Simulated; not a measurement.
# NiCl₂: spin-wave dispersion

NiCl₂, trigonal, space group R3̄m (No. 166); a = 3.543 Å and c = 17.335 Å. Magnons computed with PBEsol with a Hubbard term (U − J = 6.0 eV on Ni, a chosen value on which the result depends), from exchange couplings between the atomic moments.

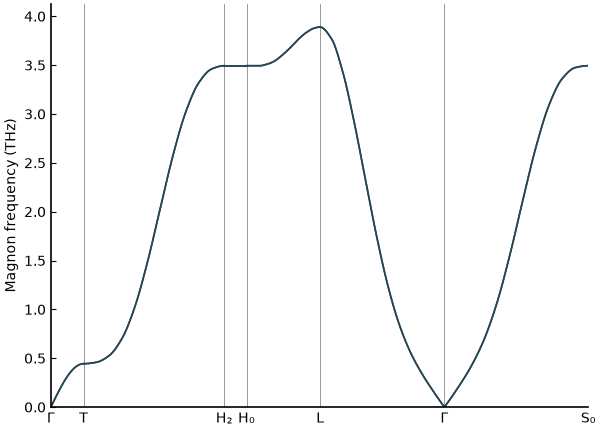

The order computed is antiferromagnetic, with moments of 1.69 μB on Ni. It is the lowest of the few orders that were tried for this material, which needn't be the order found in nature. Two branches, one for each magnetic atom of the cell and coinciding, reach up to 3.89 THz, at L. From Γ towards T the energy starts out roughly in proportion to the wavevector, as it should in an antiferromagnet. The path runs in the Brillouin zone of the magnetic cell, which is smaller than that of the crystal. The calculation knows no magnetic anisotropy, which would open a small gap at Γ.

Cost of the run (SCF, exchange couplings and bands, from a saved state, PBEsol+U, spin-polarised, NiCl2, 6 atoms, k-mesh 5×10×10, cutoff 420 eV): 26 min of wall time on 4 threads of Arm Neoverse V1, shared host. The earlier runs whose files it reads are not counted.
